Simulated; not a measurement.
# SiH₂ (triplet): inputs that go wrong at distance H1–H2 along a hydrogen transfer = 0.791 Å

2 inputs are run for SiH₂ (triplet) as typed; the log has to tell whether the result can be used and what must change.

Program: an electronic-structure code, Gaussian basis. Level of theory: the settings change from run to run. These are calculated values, not measurements.

8 further runs of the same task are left out: 7 that didn't finish, 1 set aside as unsound or not needed.

### 1 The geometry

The geometry derives from fragments relaxed apart (PBE0/def2-TZVP) and kept rigid, so it is no stationary point. A hydrogen atom is moved between rigid fragments.

3 atoms, charge 0, spin multiplicity 3.

Atoms are counted from 1 here; the program's logs count them from 0.

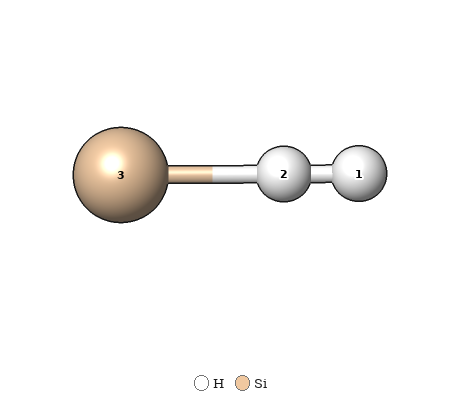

The structure; hydrogen white, silicon light orange; atoms are numbered from 1 in the order of the file.

### 2 Try 1

The input, in.yaml:

```yaml
crystal:
  periodic: [false, false, false]
  atoms:
    - {symbol: H, position_ang: [0.000000, 0.000000, -1.099333]}
    - {symbol: H, position_ang: [0.000000, 0.000000, -0.308333]}
    - {symbol: Si, position_ang: [0.000000, 0.000000, 1.407667]}
basis:
  gaussian: {orbitals: STO-3G}
magnetization: {spin_polarized: false, initial_magnetization: 2}
correlation: {method: sc_nevpt2, electrons: all, active_space: {window: {electrons: 12, orbitals: 7}}}
scf: {lower_state_search: full}
output: {forces: true}
```

Command:

```
> dft run in.yaml --threads 1 --pin off --events-out ev --progress --plain --max-ram 2393MiB
```

The program printed:

```text
Functional definition: HF
  name "HF"
  cite "Fock, Z. Phys. 61, 126 (1930) doi:10.1007/BF01340294"
  parent pbe
  exchange = exact_x
  correlation = 0
115 factors; integrals over basis functions are off by at most 3.7e-5 eV
mean field evaluation 1: about -7796.9877 eV, gradient 3.6e0 eV
mean field evaluation 2: about -7797.0039 eV, gradient 3.6e0 eV
mean field evaluation 4: about -7797.1736 eV, gradient 3.1e-1 eV
mean field evaluation 8: about -7797.1757 eV, gradient 3.8e-7 eV
mean field evaluation 16: about -7797.5041 eV, gradient 2.5e-2 eV
mean field evaluation 32: about -7797.4756 eV, gradient 4.5e-1 eV
mean field evaluation 64: about -7797.1757 eV, gradient 3.2e-4 eV
mean field -7797.50408977 eV, -286.5529899608 hartree, gradient 1.2e-6 eV, S^2 2.000000; 11 other end points of the search recorded, 0 dependent functions left out
reference -7797.50408977 eV, -286.5529899608 hartree; 9, 7 occupied and 2, 4 virtual orbitals, 115 factors
state -7797.50930024 eV, -286.5531814423 hartree
state -7797.50930024 eV, -286.5531814423 hartree; corrected -7797.94850015 eV, -286.5693217410 hartree
WARN: 5 active orbitals are nearly empty or full. The corrections depend on them more than the energy does, and are more stable in an active space without them
the calculation of the forces begins
Error: an active orbital is full or empty, and SC-NEVPT2 has no forces then: leave it out of the active space
```

Wall time 0.18 s (1 thread of Arm Neoverse V2, shared host).

What is wrong: The run stopped with an error. It says: «an active orbital is full or empty, and SC-NEVPT2 has no forces then: leave it out of the active space». Cure: drop the forces, or choose an active space whose orbitals are all partly filled.

### 3 Try 2

The input, in.yaml:

```yaml
crystal:
  periodic: [false, false, false]
  atoms:
    - {symbol: H, position_ang: [0.000000, 0.000000, -1.099333]}
    - {symbol: H, position_ang: [0.000000, 0.000000, -0.308333]}
    - {symbol: Si, position_ang: [0.000000, 0.000000, 1.407667]}
basis:
  gaussian: {orbitals: def2-TZVP, point_charges: [{charge: -0.50, position_ang: [4.455, 0.171, -0.138]}]}
magnetization: {spin_polarized: false, initial_magnetization: 2}
hamiltonian: {xc: pbe0}
correlation: {active_space: {window: {electrons: 4, orbitals: 4}}}
accuracy: high
```

The command is unchanged.

The program printed:

```text
Error: invalid value for `correlation.active_space`: it starts from restricted Hartree–Fock orbitals; set hamiltonian.xc: hf without magnetization.spin_polarized
```

Wall time 0.03 s (1 thread of Arm Neoverse V2, shared host).

**Diagnosis.** The run was refused. An active space is asked on a functional's orbitals. Fix: start from Hartree-Fock.

### 4 Summary

| try | level | ended | cause | time |
| --- | --- | --- | --- | --- |
| 1 | NEVPT2(12,7)/STO-3G | stopped by an error | an active orbital is full or empty, and SC-NEVPT2 has no forces then: leave it out of the active space | 0.18 s |
| 2 | CASSCF(4,4)/def2-TZVP | refused | an active space is asked on a functional's orbitals | 0.03 s |

1 stopped by an error, 1 refused.
